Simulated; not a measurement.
# Run report: Sr₄NbO, single-point calculation

- system: Sr₄NbO (12 atoms in the cell)
- method: DFT PBE, scalar-relativistic, plane waves, PAW, no spin polarisation

The structure was made by a generator, so it may or may not be a known phase. Figures and captions count atoms from 1; the log counts them from 0 in places.

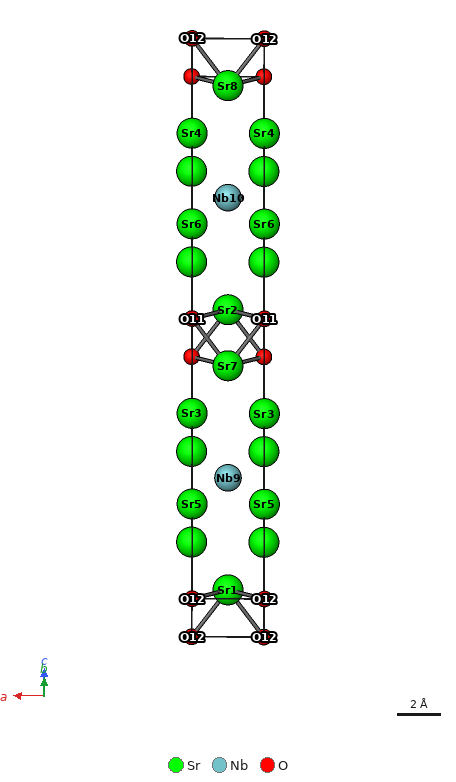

**Figure 1.** The structure as given in the input (ball-and-stick view of the cell of the calculation, seen at an oblique angle; atoms are numbered from 1 in the order of the input).

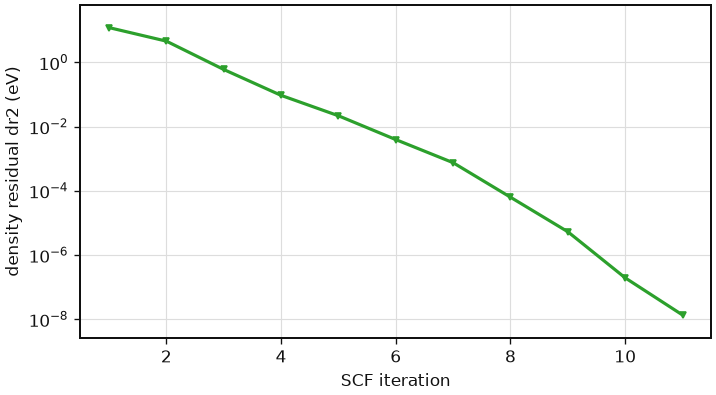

**Figure 2.** Convergence of the self-consistent field: density residual dr2 against the SCF iteration. The residual falls at every step.

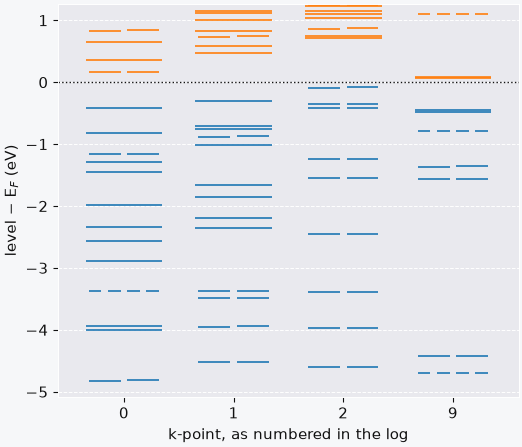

**Figure 3.** Kohn–Sham levels near the Fermi level (dotted) at the few k-points that the log prints; levels within 0.02 eV of each other stand side by side. The system is metallic on the full mesh.

These pictures come from the run below.

The input
```yaml
crystal:
  lattice:
    - [3.3880477204, 0.0, 0.0]
    - [0.0, 3.3880477204, 0.0]
    - [0.0, 0.0, 30.8949758112]
  atoms:
    - { symbol: Sr, position: [0.5, 0.5, 0.0500179352] }
    - { symbol: Sr, position: [0.5, 0.5, 0.5500179352] }
    - { symbol: Sr, position: [0.0, 0.0, 0.3308804387] }
    - { symbol: Sr, position: [0.0, 0.0, 0.8308804387] }
    - { symbol: Sr, position: [0.0, 0.0, 0.1691195613] }
    - { symbol: Sr, position: [0.0, 0.0, 0.6691195613] }
    - { symbol: Sr, position: [0.5, 0.5, 0.4499820648] }
    - { symbol: Sr, position: [0.5, 0.5, 0.9499820648] }
    - { symbol: Nb, position: [0.5, 0.5, 0.25] }
    - { symbol: Nb, position: [0.5, 0.5, 0.75] }
    - { symbol: O, position: [0.0, 0.0, 0.5] }
    - { symbol: O, position: [0.0, 0.0, 0.0] }
basis:
  ecutwfc: 420
kpoints:
  mp_grid: { grid: [6, 6, 1] }
hamiltonian:
  xc: pbe
scf:
  occupations: { method: gaussian, width: 0.2 }
  lower_state_search: "off"
output:
  forces: true
  stress: true
  eigenvalues: true
```

Launch command:
```bash
dft run input.yaml --threads 1 --pin off --max-ram 2560MiB --backend cpu --events-out ev --progress --plain --runs-dir out
```

Log
```
Engine: dft, x86_64-unknown-linux-gnu
Pseudopotentials: kind: paw
Pseudopotential: Sr, paw, valence charge 10, recommended cutoff 420 eV (normal), Sr.paw
Pseudopotential: Nb, paw, valence charge 13, recommended cutoff 420 eV (normal), Nb.paw
Pseudopotential: O, paw, valence charge 6, recommended cutoff 420 eV (normal), O.paw
Functional definition: PBE
  parameter kappa = 0.804
  parameter beta = 0.06672455060314922
  exchange = pbe_x(kappa = kappa, mu = beta*pi^2/3)
  correlation = pbe_c(beta = beta)
Crystal: 12 atoms, lattice volume = 354.639 Å³
Basis set: ecut = 420 eV, 6923 PW (Γ), exchange–correlation on 48×48×432 points (8 copies of the dense FFT grid, shifted against one another)
Bands: 71, of which v1, the nominal top of the filled ones, is band 59 counted from 1 (58 counted from 0)
Symmetry: 32 space group operations
Space group: P4/mmm (ITA 123), of the structure as read, at distance tolerance 7.1e-5 Å
k-points: 10 of 36
Non-local potential: Sr, projectors of the file, l = 0: 3, l = 1: 2, l = 2: 2
Non-local potential: Nb, projectors of the file, l = 0: 3, l = 1: 2, l = 2: 2, l = 3: 1
Non-local potential: O, projectors of the file, l = 0: 2, l = 1: 2, l = 2: 1
PAW form: soft (Blöchl's): semilocal exchange-correlation on the pseudo side does not see the compensation charge
PAW one-centre angular grid: Sr, 110 points (default); XC on 64 Gauss nodes
PAW one-centre angular grid: Nb, 590 points (default); XC on 64 Gauss nodes
PAW one-centre angular grid: O, 110 points (default); XC on 64 Gauss nodes
Initial density: superposition of atomic densities (neutral atoms: chi_scale 0, normalization atom), corrected by the library's trained network
Initial wavefunctions: pseudopotential atomic-orbital guess
Functional: x = pbe(κ = 0.804, μ = 0.2195149727645171), c = pbe(β = 0.06672455060314922)
SCF iter   1: F=—  HF=-38591.188126 eV  |F-HF|=—  |Δ(HF+E_count)|=         —  Δρ=1.35e-2  dr2=1.21e1  ethr=1.77e-3  ⟨swp⟩=10.1  Hψ=3601  notcnv=0
preconditioner: auto → Kerker (q_TF=auto, 2.271 Å⁻¹)  [metal: Δε(μ)=0.135 eV  Ē_g=2.963 eV  σ=0.200 eV  W_gap=0.36  n_scr=74 (ndim 8)  ℏωp=11.5 eV  f_vac=0.000  D(μ)=10.92/eV (n_scr^D=82)]
SCF iter   2: F=—  HF=-38590.909529 eV  |F-HF|=—  |Δ(HF+E_count)|=   2.79e-1  Δρ=6.11e-3  dr2=4.58e0  ethr=1.77e-3  ⟨swp⟩=1.5  Hψ=825  notcnv=0
SCF iter   3: F=—  HF=-38590.739781 eV  |F-HF|=—  |Δ(HF+E_count)|=   1.70e-1  Δρ=3.94e-3  dr2=6.00e-1  ethr=1.77e-3  ⟨swp⟩=2.1  Hψ=728  notcnv=0
SCF iter   4: F=—  HF=-38590.702610 eV  |F-HF|=—  |Δ(HF+E_count)|=   3.72e-2  Δρ=3.23e-3  dr2=9.38e-2  ethr=5.08e-4  ⟨swp⟩=2.5  Hψ=1024  notcnv=0  defer=11
SCF iter   5: F=—  HF=-38590.688463 eV  |F-HF|=—  |Δ(HF+E_count)|=   1.41e-2  Δρ=1.08e-3  dr2=2.17e-2  ethr=7.95e-5  ⟨swp⟩=2.0  Hψ=952  notcnv=0  defer=11
SCF iter   6: F=—  HF=-38590.683655 eV  |F-HF|=—  |Δ(HF+E_count)|=   4.81e-3  Δρ=3.32e-4  dr2=3.93e-3  ethr=1.84e-5  ⟨swp⟩=2.0  Hψ=885  notcnv=0  defer=11
SCF iter   7: F=—  HF=-38590.683267 eV  |F-HF|=—  |Δ(HF+E_count)|=   3.88e-4  Δρ=1.30e-4  dr2=7.49e-4  ethr=3.33e-6  ⟨swp⟩=2.1  Hψ=1020  notcnv=0  defer=11
SCF iter   8: F=—  HF=-38590.683247 eV  |F-HF|=—  |Δ(HF+E_count)|=   2.01e-5  Δρ=4.01e-5  dr2=6.30e-5  ethr=6.35e-7  ⟨swp⟩=1.9  Hψ=738  notcnv=0  defer=11
SCF iter   9: F=—  HF=-38590.683475 eV  |F-HF|=—  |Δ(HF+E_count)|=   2.28e-4  Δρ=1.31e-5  dr2=5.29e-6  ethr=5.34e-8  ⟨swp⟩=1.8  Hψ=844  notcnv=0  defer=12
SCF iter  10: F=—  HF=-38590.683475 eV  |F-HF|=—  |Δ(HF+E_count)|=   1.89e-7  Δρ=3.68e-6  dr2=1.94e-7  ethr=4.48e-9  ⟨swp⟩=1.8  Hψ=715  notcnv=0  defer=12
SCF iter  11: F=-38590.683475 eV  HF=-38590.683475 eV  |F-HF|=1.06e-8  |Δ(HF+E_count)|=  7.28e-11  Δρ=1.40e-6  dr2=1.35e-8  ethr=8.47e-11  ⟨swp⟩=29.7  Hψ=3480  notcnv=0
SCF 1 converged in 11 iterations: F = -38590.683475 eV  dr2 = 1.35e-8
  greatest PAW one-centre occupation: 0.998 electrons in one spin orbital (limit 2), on the Nb atom at site 9 (counted from 0), in its partial waves of l = 0
SCF converged after 11 iterations
Free energy (F): -38590.683475 eV
Harris-Foulkes:  -38590.683475 eV  (|F-HF|=1.06e-8)
Internal energy: -38590.455098 eV  (E = F + TS)
E sigma→0 (E₀):  -38590.569286 eV
Entropy (-TS):   -0.228377 eV (-19.031 meV/atom)
Fermi energy:    8.895538 eV
--- Per-component energies (eV) ---
  E_band       = -1128.615787
  E_kinetic    = 3083.819904
  E_local      = -9018.484785  (includes V_loc(G=0)·N_el)
  E_nonlocal   = 1958.825190
  E_hartree    = 2678.485433
  E_xc         = -1877.529780
  E_vxc        = -1900.381868  (∫ρ·V_xc dr)
  E_paw        = -28018.928647  (= ΣΔE_a)
  E_vpaw       = -609.365623  (= ΣTr[D̂ρ^β])
  E_aug_tail   = 0.004726  (compensation charges beyond the density's cutoff)
  E_ewald      = -7396.647138
  E_smearing   = -0.228377  (= −TS)
  E_closure    = 0.000000  (closes the sum)
  Σ components = -38590.683475   (vs F -38590.683475, Δ=0.00e0)
--- Forces (eV/Å), atoms counted from 1 ---
  atom   1  Sr     0.00000000    -0.00000000    -0.02312887
  atom   2  Sr     0.00000000    -0.00000000    -0.02312887
  atom   3  Sr     0.00000000     0.00000000     0.01135422
  atom   4  Sr     0.00000000     0.00000000     0.01135422
  atom   5  Sr     0.00000000     0.00000000    -0.01135422
  atom   6  Sr     0.00000000     0.00000000    -0.01135422
  atom   7  Sr     0.00000000    -0.00000000     0.02312887
  atom   8  Sr     0.00000000    -0.00000000     0.02312887
  atom   9  Nb     0.00000000     0.00000000     0.00000000
  atom  10  Nb     0.00000000     0.00000000     0.00000000
  atom  11  O     -0.00000000    -0.00000000     0.00000000
  atom  12  O     -0.00000000     0.00000000     0.00000000
  max |Σ_I F_I| component: 1.04e-17 eV/Å
--- Stress (GPa, compression-positive) ---
        0.024186      -0.000000       0.000000
        0.000000       0.024186       0.000000
        0.000000       0.000000       0.110008
  P = ⅓ Tr σ = 0.0528 GPa (0.528 kbar)
--- Band table (eV; the first three rows and the last of 10) ---
  k-point 0: bands = ["-45.9720", "-45.9720", "-27.9489", "-27.9489", "-27.8371", "-27.8371", "-26.5004", "-26.5004", "-26.4991", "-26.4991", "-21.9492", "-21.9492", "-21.9342", "-21.9342", "-21.9342", "-21.9342", "-10.7623", "-10.7623", "-9.5594", "-9.5594", "-9.5594", "-9.5594", "-9.5124", "-9.5124", "-9.4543", "-9.4543", "-9.4543", "-9.4543", "-8.7764", "-8.7760", "-8.5122", "-8.5108", "-8.4833", "-8.4822", "-8.1859", "-8.1859", "-8.1859", "-8.1859", "-8.1843", "-8.1843", "-8.1843", "-8.1843", "4.0740", "4.0835", "4.8961", "4.9565", "5.5223", "5.5223", "5.5224", "5.5224", "6.0007", "6.3361", "6.5505", "6.9097", "7.4468", "7.6079", "7.7318", "7.7318", "8.0752", "8.4861", "9.0537", "9.0559", "9.2551", "9.5387", "9.7225", "9.7328", "10.1696", "10.1696", "10.1696", "10.1696", "10.3507"]
  k-point 1: bands = ["-45.9689", "-45.9689", "-27.9278", "-27.9278", "-27.8172", "-27.8172", "-26.4790", "-26.4790", "-26.4782", "-26.4782", "-21.9792", "-21.9792", "-21.9451", "-21.9451", "-21.9305", "-21.9305", "-10.7028", "-10.7028", "-9.9013", "-9.9013", "-9.6753", "-9.6753", "-9.5370", "-9.5370", "-9.4876", "-9.4875", "-9.4353", "-9.4353", "-8.6507", "-8.6506", "-8.4808", "-8.4808", "-8.4575", "-8.4574", "-8.4202", "-8.4200", "-8.4193", "-8.4192", "-8.1648", "-8.1648", "-8.1639", "-8.1639", "4.3772", "4.3812", "4.9462", "4.9629", "5.4109", "5.4130", "5.5212", "5.5213", "6.5476", "6.7016", "7.0377", "7.2273", "7.8842", "8.0095", "8.0188", "8.1385", "8.1828", "8.5871", "9.3709", "9.4739", "9.6224", "9.6388", "9.7307", "9.9054", "10.0068", "10.0437", "10.2182", "10.2182", "10.5264"]
  k-point 2: bands = ["-45.9625", "-45.9625", "-27.8851", "-27.8851", "-27.7769", "-27.7769", "-26.4358", "-26.4358", "-26.4355", "-26.4355", "-22.0680", "-22.0680", "-21.9371", "-21.9371", "-21.9230", "-21.9230", "-10.7058", "-10.7058", "-10.2597", "-10.2597", "-10.0886", "-10.0886", "-9.4917", "-9.4917", "-9.4388", "-9.4388", "-9.3969", "-9.3969", "-8.8641", "-8.8631", "-8.8558", "-8.8547", "-8.5869", "-8.5869", "-8.4137", "-8.4133", "-8.4054", "-8.4050", "-8.1226", "-8.1226", "-8.1223", "-8.1223", "4.2948", "4.2949", "4.9230", "4.9231", "5.5067", "5.5067", "6.4507", "6.4510", "7.3441", "7.3498", "7.6502", "7.6575", "8.4760", "8.4827", "8.5464", "8.5487", "8.8055", "8.8108", "9.6131", "9.6496", "9.7593", "9.7643", "9.9299", "9.9981", "10.0465", "10.1232", "10.1504", "10.1505", "10.2143"]
  k-point 9: bands = ["-45.9469", "-45.9469", "-27.7832", "-27.7832", "-27.6794", "-27.6794", "-26.3317", "-26.3317", "-26.3314", "-26.3314", "-22.0931", "-22.0931", "-22.0931", "-22.0931", "-21.9142", "-21.9142", "-10.2951", "-10.2951", "-10.2951", "-10.2951", "-10.1441", "-10.1441", "-10.1441", "-10.1441", "-10.1203", "-10.1203", "-9.3284", "-9.3284", "-9.0475", "-9.0475", "-8.9288", "-8.9288", "-8.9287", "-8.9287", "-8.9243", "-8.9243", "-8.9243", "-8.9243", "-8.2785", "-8.2785", "-8.2651", "-8.2651", "4.1965", "4.1965", "4.1965", "4.1965", "4.4753", "4.4753", "7.3291", "7.3328", "7.5286", "7.5383", "8.1076", "8.1076", "8.1085", "8.1085", "8.4177", "8.4528", "8.9646", "8.9847", "9.9961", "9.9961", "9.9977", "9.9977", "10.4587", "10.4982", "10.6012", "10.6717", "10.6717", "10.7174", "10.7174"]
```

Summary

| quantity | value |
| --- | --- |
| outcome | converged |
| space group (tolerance 0.01 Å) | P4/mmm (123) |
| electrons treated | 118 |
| free energy | −38590.6835 eV |
| Fermi energy | 8.896 eV |
| gap on the k-point mesh | none (metallic) |
| pressure | 0.05 GPa |
| largest force (length of the vector) | 0.023 eV/Å |
| hardware | 1 thread of AMD EPYC (Zen 5), 32 GiB of memory available, shared host |
| wall time | 7.8 s |
| peak memory | 0.66 GiB |
